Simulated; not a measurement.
# O₂+ (quartet): correlated methods under varied settings

What do other methods and options give for O₂+ (quartet) at this geometry, and how long do they take?

Computed with an electronic-structure code, Gaussian basis. Level: the settings change from run to run.

14 further runs of the same task are left out: 5 that didn't finish, 9 set aside as unsound or not needed. Runs told in other sessions of the task aren't counted.

**1. What is computed**

The geometry is a PBE0/def2-TZVP stationary point (not a proven minimum) of the parent state, kept for this charge and spin.

2 atoms, charge 1, spin multiplicity 4.

Atoms are counted from 1 here; the program's logs count them from 0.

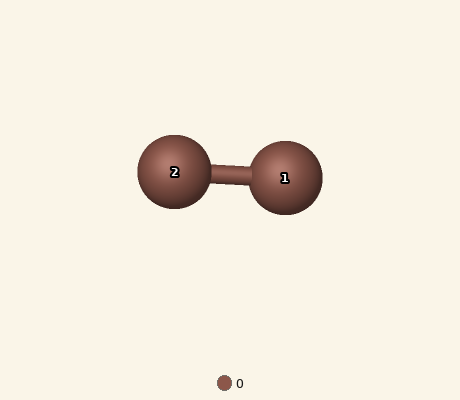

The structure; oxygen brown; atoms are numbered from 1 in the order of the file.

As a file:

```xyz
2
O2
O     0.0000    0.0000    0.0000
O     0.0000    0.0000    1.1928
```

**2. BCCD(T)/6-31++G****

in.yaml reads:

```yaml
crystal:
  periodic: [false, false, false]
  atoms:
    - {symbol: O, position_ang: [0.000000, 0.000000, 0.000000]}
    - {symbol: O, position_ang: [0.000000, 0.000000, 1.192820]}
basis:
  gaussian: {orbitals: "6-31++G**"}
total_charge: 1
magnetization: {spin_polarized: false, initial_magnetization: 3}
hamiltonian: {xc: {name: r2SCAN}}
correlation: {method: bccd_t, electrons: outside_noble_gas}
scf: {omitted_lower_state_checks: [cluster_reference]}
```

On the command line:

```
> dft run in.yaml --threads 1 --pin off --events-out ev --progress --plain --max-ram 2393MiB
```

Standard output:

```text
Functional definition: r2SCAN
  name "r2SCAN"
  cite "Furness, Kaplan, Ning, Perdew & Sun, J. Phys. Chem. Lett. 11, 8208 (2020) doi:10.1021/acs.jpclett.0c02405"
  cite "Furness, Kaplan, Ning, Perdew & Sun, J. Phys. Chem. Lett. 11, 9248 (2020) doi:10.1021/acs.jpclett.0c03077"
  parent r2scan
  parameter k0 = 0.174
  parameter k1 = 0.065
  parameter a1 = 4.9479
  exchange = r2scan_x(k0 = k0, k1 = k1, a1 = a1)
  correlation = r2scan_c
these checks for a lower state are left out or cut short: cluster_reference
334 factors; integrals over basis functions are off by at most 7.8e-4 eV
mean field evaluation 1: about -4070.3712 eV, gradient 2.6e1 eV
mean field evaluation 2: about -4070.3692 eV, gradient 2.6e1 eV
mean field evaluation 4: about -4071.5669 eV, gradient 9.6e-1 eV
mean field evaluation 8: about -4071.5668 eV, gradient 4.7e-4 eV
mean field evaluation 16: about -4071.5668 eV, gradient 3.9e-6 eV
mean field evaluation 32: about -4070.3783 eV, gradient 2.6e1 eV
mean field -4071.56681202 eV, -149.6273205346 hartree, gradient 3.8e-8 eV, S^2 3.750000; 4 other end points of the search recorded, 0 dependent functions left out
2 core orbitals not correlated: weight in the atoms' cores, before any rotation towards them, 1.000 or more for the frozen orbitals, at most 0.000 for the correlated occupied ones
reference -4056.11867280 eV, -149.0596118892 hartree; 7, 4 occupied and 29, 32 virtual orbitals, 334 factors
second order -7.05074135 eV of doubles, -0.44396343 eV of singles
cycle   1  -7.68402221 eV  change   -1.8e-1 eV  update   4.4e-2
cycle   2  -7.84775078 eV  change   -1.6e-1 eV  update   1.4e-2
cycle   3  -7.87778447 eV  change   -3.0e-2 eV  update   5.8e-3
cycle   4  -7.88061347 eV  change   -2.8e-3 eV  update   2.5e-3
cycle   5  -7.88138260 eV  change   -7.7e-4 eV  update   9.3e-4
cycle   6  -7.88162419 eV  change   -2.4e-4 eV  update   3.2e-4
cycle   7  -7.88162224 eV  change    1.9e-6 eV  update   9.0e-5
cycle   8  -7.88159601 eV  change    2.6e-5 eV  update   2.4e-5
cycle   9  -7.88158552 eV  change    1.0e-5 eV  update   7.1e-6
perturbative correction -0.16689783 eV, -0.0061333823 hartree
Total energy: -4064.16715614 eV, -149.3553881969 hartree
Checks for a lower state left out: cluster_reference
```

Wall time 2.5 s (1 thread of Arm Neoverse V1, shared host).

From the report: correlation -8.0485 eV; largest double amplitude 0.06.

**3. HF (ROHF)/6-31G**

in.yaml reads:

```yaml
crystal:
  periodic: [false, false, false]
  atoms:
    - {symbol: O, position_ang: [0.000000, 0.000000, 0.000000]}
    - {symbol: O, position_ang: [0.000000, 0.000000, 1.192820]}
basis:
  gaussian: {orbitals: 6-31G}
total_charge: 1
magnetization: {spin_polarized: false, initial_magnetization: 3}
hamiltonian: {xc: hf}
output: {forces: true, orbitals: {seedname: orbitals}}
```

Launched as before.

Standard output:

```text
Functional definition: HF
  name "HF"
  cite "Fock, Z. Phys. 61, 126 (1930) doi:10.1007/BF01340294"
  parent pbe
  exchange = exact_x
  correlation = 0
155 factors; integrals over basis functions are off by at most 9.7e-5 eV
mean field evaluation 1: about -4051.2048 eV, gradient 8.6e0 eV
mean field evaluation 2: about -4051.2452 eV, gradient 8.7e0 eV
mean field evaluation 4: about -4051.5081 eV, gradient 6.3e-1 eV
mean field evaluation 8: about -4051.5093 eV, gradient 1.0e-4 eV
mean field evaluation 16: about -4053.9695 eV, gradient 3.9e0 eV
mean field evaluation 32: about -4054.0112 eV, gradient 2.4e-1 eV
mean field -4054.05789824 eV, -148.9838798211 hartree, gradient 1.8e-5 eV, S^2 3.750000; 3 other end points of the search recorded, 0 dependent functions left out
the calculation of the forces begins
reference -4054.05789824 eV, -148.9838798211 hartree; 9, 6 occupied and 9, 12 virtual orbitals, 155 factors
Total energy: -4054.05789824 eV, -148.9838798211 hartree
Atom 0 at     0.000000     0.000000     0.000000 Å, force    -0.000000    -0.000000   -11.360275 eV/Å
Atom 1 at     0.000000     0.000000     1.192820 Å, force     0.000000     0.000000    11.360275 eV/Å
Dipole moment:     0.000000     0.000000     0.000000 e Å
```

Run time: 0.12 s. Hardware: 1 thread of Arm Neoverse V1, shared host.

**4. CASSCF(7,6)/6-31G**

in.yaml: that of step 3 with these lines changed.

```diff
@@ -9,3 +9,3 @@
 magnetization: {spin_polarized: false, initial_magnetization: 3}
-hamiltonian: {xc: hf}
-output: {forces: true, orbitals: {seedname: orbitals}}
+correlation: {active_space: {window: {electrons: 7, orbitals: 6}}}
+output: {forces: true}
```

The command is unchanged.

Standard output:

```text
Functional definition: HF
  name "HF"
  cite "Fock, Z. Phys. 61, 126 (1930) doi:10.1007/BF01340294"
  parent pbe
  exchange = exact_x
  correlation = 0
155 factors; integrals over basis functions are off by at most 9.7e-5 eV
mean field evaluation 1: about -4051.2048 eV, gradient 8.6e0 eV
mean field evaluation 2: about -4051.2452 eV, gradient 8.7e0 eV
mean field evaluation 4: about -4051.5081 eV, gradient 6.3e-1 eV
mean field evaluation 8: about -4051.5093 eV, gradient 9.9e-5 eV
mean field evaluation 16: about -4051.5891 eV, gradient 7.6e-1 eV
mean field evaluation 32: about -4051.6021 eV, gradient 1.4e-2 eV
mean field -4054.05789824 eV, -148.9838798211 hartree, gradient 1.6e-6 eV, S^2 3.750000; 8 other end points of the search recorded, 0 dependent functions left out
reference -4054.05789824 eV, -148.9838798211 hartree; 9, 6 occupied and 9, 12 virtual orbitals, 155 factors
state -4055.95867213 eV, -149.0537319734 hartree
the calculation of the forces begins
Total energy: -4055.95867213 eV, -149.0537319734 hartree
Atom 0 at     0.000000     0.000000     0.000000 Å, force    -0.000000    -0.000000   -16.156260 eV/Å
Atom 1 at     0.000000     0.000000     1.192820 Å, force     0.000000     0.000000    16.156260 eV/Å
Dipole moment:     0.000000    -0.000000     0.000000 e Å
```

Run time: 0.33 s. Hardware: 1 thread of Arm Neoverse V1, shared host.

From the report: 90 determinants; active occupations 1.98, 1.95, 1.02, 1.00, 1.00, 0.05.

**5. CCSDT(Q)/B on ROHF/STO-3G**

in.yaml reads:

```yaml
crystal:
  periodic: [false, false, false]
  atoms:
    - {symbol: O, position_ang: [0.000000, 0.000000, 0.000000]}
    - {symbol: O, position_ang: [0.000000, 0.000000, 1.192820]}
basis:
  gaussian: {orbitals: STO-3G}
total_charge: 1
magnetization: {spin_polarized: false, initial_magnetization: 3}
correlation: {method: ccsdt_q_b, electrons: outside_noble_gas, diis_vectors: 2}
accuracy: high
scf: {lower_state_search: light}
```

The command is unchanged.

Standard output:

```text
Functional definition: HF
  name "HF"
  cite "Fock, Z. Phys. 61, 126 (1930) doi:10.1007/BF01340294"
  parent pbe
  exchange = exact_x
  correlation = 0
149 factors; integrals over basis functions are off by at most 3.3e-8 eV
mean field evaluation 1: about -4004.6574 eV, gradient 7.0e0 eV
mean field evaluation 2: about -4004.7550 eV, gradient 7.2e0 eV
mean field evaluation 4: about -4004.9015 eV, gradient 1.6e-1 eV
mean field evaluation 8: about -4004.9013 eV, gradient 2.7e-4 eV
mean field evaluation 16: about -4004.9008 eV, gradient 4.0e-1 eV
mean field evaluation 32: about -4002.3775 eV, gradient 3.0e-4 eV
mean field -4004.90134752 eV, -147.1774099019 hartree, gradient 1.2e-9 eV, S^2 3.750000; 4 other end points of the search recorded, 0 dependent functions left out
determinant -4004.90134752 eV, -147.1774099019 hartree, with singles and doubles -4006.74124372 eV, -147.2450248398 hartree
determinant -4002.37749714 eV, -147.0846601110 hartree, with singles and doubles -4005.47755694 eV, -147.1985852073 hartree
2 core orbitals not correlated: weight in the atoms' cores, before any rotation towards them, 1.000 or more for the frozen orbitals, at most 0.000 for the correlated occupied ones
reference -4004.90134752 eV, -147.1774099019 hartree; 7, 4 occupied and 1, 4 virtual orbitals, 149 factors
second order -1.32765676 eV of doubles, -0.05210480 eV of singles
cycle   1  -1.69888266 eV  change   -3.3e-1 eV  update   4.1e-2
cycle   2  -1.84226203 eV  change   -1.4e-1 eV  update   1.6e-2
cycle   3  -1.86059471 eV  change   -1.8e-2 eV  update   5.7e-3
cycle   4  -1.86370631 eV  change   -3.1e-3 eV  update   2.5e-3
cycle   5  -1.86425271 eV  change   -5.5e-4 eV  update   1.4e-3
cycle   6  -1.86432423 eV  change   -7.2e-5 eV  update   3.5e-4
cycle   7  -1.86457139 eV  change   -2.5e-4 eV  update   1.8e-4
cycle   8  -1.86473694 eV  change   -1.7e-4 eV  update   6.7e-5
cycle   9  -1.86478555 eV  change   -4.9e-5 eV  update   3.2e-5
cycle  10  -1.86480642 eV  change   -2.1e-5 eV  update   2.1e-5
cycle  11  -1.86481374 eV  change   -7.3e-6 eV  update   8.6e-6
cycle  12  -1.86482136 eV  change   -7.6e-6 eV  update   4.5e-6
cycle  13  -1.86482359 eV  change   -2.2e-6 eV  update   1.6e-6
cycle  14  -1.86482433 eV  change   -7.4e-7 eV  update   8.2e-7
cycle  15  -1.86482426 eV  change    7.0e-8 eV  update   4.4e-7
cycle  16  -1.86482435 eV  change   -9.4e-8 eV  update   2.3e-7
cycle  17  -1.86482429 eV  change    5.9e-8 eV  update   1.4e-7
cycle  18  -1.86482445 eV  change   -1.6e-7 eV  update   7.7e-8
cycle  19  -1.86482456 eV  change   -1.1e-7 eV  update   4.5e-8
cycle  20  -1.86482458 eV  change   -2.0e-8 eV  update   2.7e-8
cycle  21  -1.86482460 eV  change   -1.8e-8 eV  update   2.4e-8
cycle  22  -1.86482463 eV  change   -3.2e-8 eV  update   1.7e-8
cycle  23  -1.86482467 eV  change   -3.4e-8 eV  update   1.1e-8
cycle  24  -1.86482435 eV  change    3.2e-7 eV  update   5.1e-8
cycle  25  -1.86482432 eV  change    2.9e-8 eV  update   1.8e-8
cycle  26  -1.86482430 eV  change    1.6e-8 eV  update   7.1e-9
cycle  27  -1.86482431 eV  change   -1.9e-9 eV  update   2.5e-9
cycle  28  -1.86482431 eV  change   3.5e-10 eV  update   1.2e-9
cycle  29  -1.86482430 eV  change    1.6e-9 eV  update  5.8e-10
cycle  30  -1.86482430 eV  change   3.2e-10 eV  update  1.9e-10
perturbative correction -0.00017901 eV, -0.0000065783 hartree
WARN: these amplitudes may be one of several solutions (largest doubles amplitude 0.12, level shift 0.34 eV)
Total energy: -4006.76635083 eV, -147.2459475094 hartree
```

Run time: 0.45 s. Hardware: 1 thread of Arm Neoverse V1, shared host.

From the report: correlation -1.8650 eV; T1 0.011; largest double amplitude 0.12. The report flags that the cluster equations may have other roots.

**6. CCSD(T) on UHF/STO-3G**

in.yaml reads:

```yaml
crystal:
  periodic: [false, false, false]
  atoms:
    - {symbol: O, position_ang: [0.000000, 0.000000, 0.000000]}
    - {symbol: O, position_ang: [0.000000, 0.000000, 1.192820]}
basis:
  gaussian: {orbitals: STO-3G}
total_charge: 1
magnetization: {spin_polarized: true, initial_magnetization: 3}
correlation: {method: ccsd_t, electrons: all}
```

Launched as before.

Standard output:

```text
Functional definition: HF
  name "HF"
  cite "Fock, Z. Phys. 61, 126 (1930) doi:10.1007/BF01340294"
  parent pbe
  exchange = exact_x
  correlation = 0
141 factors; integrals over basis functions are off by at most 8.3e-6 eV
mean field evaluation 1: about -4004.6670 eV, gradient 5.9e0 eV
mean field evaluation 2: about -4004.7647 eV, gradient 6.0e0 eV
mean field evaluation 4: about -4004.9912 eV, gradient 3.2e-1 eV
mean field evaluation 8: about -4004.9921 eV, gradient 6.4e-7 eV
mean field evaluation 16: about -4004.9914 eV, gradient 6.5e-7 eV
mean field evaluation 32: about -4004.9921 eV, gradient 1.0e-2 eV
mean field -4004.99209069 eV, -147.1807446517 hartree, gradient 6.5e-7 eV, S^2 3.756938; 3 other end points of the search recorded, 0 dependent functions left out
determinant -4004.99209069 eV, -147.1807446517 hartree, with singles and doubles -4006.74548131 eV, -147.2451805685 hartree
determinant -4002.51316299 eV, -147.0896457389 hartree, with singles and doubles -4005.50091504 eV, -147.1994436017 hartree
reference -4004.99209069 eV, -147.1807446517 hartree; 9, 6 occupied and 1, 4 virtual orbitals, 141 factors
second order -1.31042392 eV of doubles, -0.00000000 eV of singles
cycle   1  -1.61337048 eV  change   -3.2e-1 eV  update   3.9e-2
cycle   2  -1.73791531 eV  change   -1.2e-1 eV  update   1.5e-2
cycle   3  -1.74797534 eV  change   -1.0e-2 eV  update   5.3e-3
cycle   4  -1.75432511 eV  change   -6.3e-3 eV  update   2.3e-3
cycle   5  -1.75339062 eV  change    9.3e-4 eV  update   6.0e-4
cycle   6  -1.75397613 eV  change   -5.9e-4 eV  update   2.1e-4
cycle   7  -1.75359838 eV  change    3.8e-4 eV  update   4.2e-5
cycle   8  -1.75378536 eV  change   -1.9e-4 eV  update   1.5e-5
cycle   9  -1.75373862 eV  change    4.7e-5 eV  update   4.5e-6
cycle  10  -1.75374175 eV  change   -3.1e-6 eV  update   8.6e-7
perturbative correction -0.01534000 eV, -0.0005637346 hartree
WARN: these amplitudes may be one of several solutions (largest doubles amplitude 0.12, level shift 0.31 eV)
Total energy: -4006.76117244 eV, -147.2457572068 hartree
```

It took 0.15 s on 1 thread of Arm Neoverse V1, shared host.

From the report: ⟨S²⟩ of the determinant 3.757 (pure quartet: 3.75); correlation -1.7691 eV; T1 0.004; largest double amplitude 0.12. The report flags that the cluster equations may have other roots.

**7. CASSCF(7,5)/6-31G**

in.yaml reads:

```yaml
crystal:
  periodic: [false, false, false]
  atoms:
    - {symbol: O, position_ang: [0.000000, 0.000000, 0.000000]}
    - {symbol: O, position_ang: [0.000000, 0.000000, 1.192820]}
basis:
  gaussian: {orbitals: 6-31G, fitting: {mean_field: def2-universal-jkfit}}
total_charge: 1
magnetization: {spin_polarized: false, initial_magnetization: 3}
hamiltonian: {pseudopotentials: {relativity: scalar}}
correlation: {active_space: {window: {electrons: 7, orbitals: 5}, states: [{multiplicity: 4, weights: [1, 1, 1, 1]}]}}
output: {forces: true}
```

Launched as before.

Standard output:

```text
Functional definition: HF
  name "HF"
  cite "Fock, Z. Phys. 61, 126 (1930) doi:10.1007/BF01340294"
  parent pbe
  exchange = exact_x
  correlation = 0
154 factors; integrals over basis functions are off by at most 3.9e-3 eV
mean field evaluation 1: about -4053.9191 eV, gradient 8.6e0 eV
mean field evaluation 2: about -4054.1626 eV, gradient 2.2e0 eV
mean field evaluation 4: about -4054.1778 eV, gradient 9.7e-2 eV
mean field evaluation 8: about -4054.4645 eV, gradient 1.9e0 eV
mean field evaluation 16: about -4054.2699 eV, gradient 1.8e-1 eV
mean field evaluation 32: about -4056.7341 eV, gradient 4.2e-7 eV
mean field -4056.73413461 eV, -149.0822296938 hartree, gradient 2.4e-6 eV, S^2 3.750000; 7 other end points of the search recorded, 0 dependent functions left out
reference -4056.73413461 eV, -149.0822296938 hartree; 9, 6 occupied and 9, 12 virtual orbitals, 154 factors
state -4056.63782249 eV, -149.0786902886 hartree
state -4056.63782248 eV, -149.0786902883 hartree
state -4055.44633796 eV, -149.0349040397 hartree
state -4050.47756959 eV, -148.8523051703 hartree
the calculation of the forces begins
Total energy: -4054.79988813 eV, -149.0111474467 hartree
Relativity: scalar
Atom 0 at     0.000000     0.000000     0.000000 Å, force     0.000000     0.000000   -15.269297 eV/Å
Atom 1 at     0.000000     0.000000     1.192820 Å, force    -0.000000    -0.000000    15.269297 eV/Å
Dipole moment:    -0.000000    -0.000000     0.000000 e Å
```

It took 0.18 s on 1 thread of Arm Neoverse V1, shared host.

From the report: 10 determinants; active occupations (of the averaged states) 1.61, 1.61, 1.50, 1.14, 1.14.

**8. CCSD(T)/6-31G**

in.yaml reads:

```yaml
crystal:
  periodic: [false, false, false]
  atoms:
    - {symbol: O, position_ang: [0.000000, 0.000000, 0.000000]}
    - {symbol: O, position_ang: [0.000000, 0.000000, 1.192820]}
basis:
  gaussian: {orbitals: 6-31G}
total_charge: 1
magnetization: {spin_polarized: true, initial_magnetization: 3}
hamiltonian: {xc: {name: PBE}, pseudopotentials: {relativity: none}}
correlation: {method: ccsd_t, electrons: valence}
accuracy: high
```

The command is unchanged.

Standard output:

```text
Functional definition: PBE
  name "PBE"
  cite "Perdew, Burke & Ernzerhof, Phys. Rev. Lett. 77, 3865 (1996) doi:10.1103/PhysRevLett.77.3865"
  parent pbe
  parameter kappa = 0.804
  parameter beta = 0.06672455060314922
  exchange = pbe_x(kappa = kappa, mu = beta*pi^2/3)
  correlation = pbe_c(beta = beta)
287 factors; integrals over basis functions are off by at most 2.5e-9 eV
mean field evaluation 1: about -4066.0831 eV, gradient 2.0e1 eV
mean field evaluation 2: about -4066.0362 eV, gradient 2.0e1 eV
mean field evaluation 4: about -4067.6612 eV, gradient 5.4e-1 eV
mean field evaluation 8: about -4067.6519 eV, gradient 3.5e-4 eV
mean field evaluation 16: about -4067.6519 eV, gradient 1.6e-8 eV
mean field evaluation 32: about -4067.0880 eV, gradient 1.6e-4 eV
mean field evaluation 64: about -4067.6487 eV, gradient 6.7e-1 eV
mean field -4067.65194809 eV, -149.4834519389 hartree, gradient 1.5e-8 eV, S^2 3.753567; 9 other end points of the search recorded, 0 dependent functions left out
2 core orbitals not correlated: weight in the atoms' cores, before any rotation towards them, 1.000 or more for the frozen orbitals, at most 0.000 for the correlated occupied ones
reference -4054.10126551 eV, -148.9854735389 hartree; 7, 4 occupied and 9, 12 virtual orbitals, 287 factors
second order -4.52801266 eV of doubles, -0.21639304 eV of singles
cycle   1  -4.72729133 eV  change    1.5e-2 eV  update   3.9e-2
cycle   2  -4.85523106 eV  change   -1.3e-1 eV  update   1.4e-2
cycle   3  -4.88770838 eV  change   -3.2e-2 eV  update   6.6e-3
cycle   4  -4.89304205 eV  change   -5.3e-3 eV  update   2.9e-3
cycle   5  -4.89386156 eV  change   -8.2e-4 eV  update   1.1e-3
cycle   6  -4.89397599 eV  change   -1.1e-4 eV  update   3.8e-4
cycle   7  -4.89399570 eV  change   -2.0e-5 eV  update   1.0e-4
cycle   8  -4.89398662 eV  change    9.1e-6 eV  update   3.0e-5
cycle   9  -4.89398924 eV  change   -2.6e-6 eV  update   8.8e-6
cycle  10  -4.89399113 eV  change   -1.9e-6 eV  update   2.4e-6
cycle  11  -4.89399094 eV  change    1.9e-7 eV  update   5.7e-7
cycle  12  -4.89399100 eV  change   -6.6e-8 eV  update   1.8e-7
cycle  13  -4.89399093 eV  change    7.7e-8 eV  update   6.4e-8
cycle  14  -4.89399098 eV  change   -5.0e-8 eV  update   2.7e-8
cycle  15  -4.89399095 eV  change    2.7e-8 eV  update   1.5e-8
cycle  16  -4.89399064 eV  change    3.1e-7 eV  update   6.0e-8
cycle  17  -4.89399062 eV  change    2.0e-8 eV  update   2.3e-8
cycle  18  -4.89399060 eV  change    2.1e-8 eV  update   1.0e-8
cycle  19  -4.89399059 eV  change    4.4e-9 eV  update   4.8e-9
cycle  20  -4.89399059 eV  change    2.8e-9 eV  update   1.7e-9
cycle  21  -4.89399059 eV  change   2.1e-10 eV  update  5.1e-10
perturbative correction -0.09037861 eV, -0.0033213527 hartree
Total energy: -4059.08563471 eV, -149.1686457285 hartree
```

Run time: 3 s. Hardware: 1 thread of Arm Neoverse V1, shared host.

From the report: ⟨S²⟩ of the determinant 3.754 (pure quartet: 3.75); correlation -4.9844 eV; T1 0.011; largest double amplitude 0.09. The orbitals are Kohn-Sham ones, so correlation energy and T1 don't compare with those on Hartree-Fock orbitals.

(Continued in part 2 of 2.)
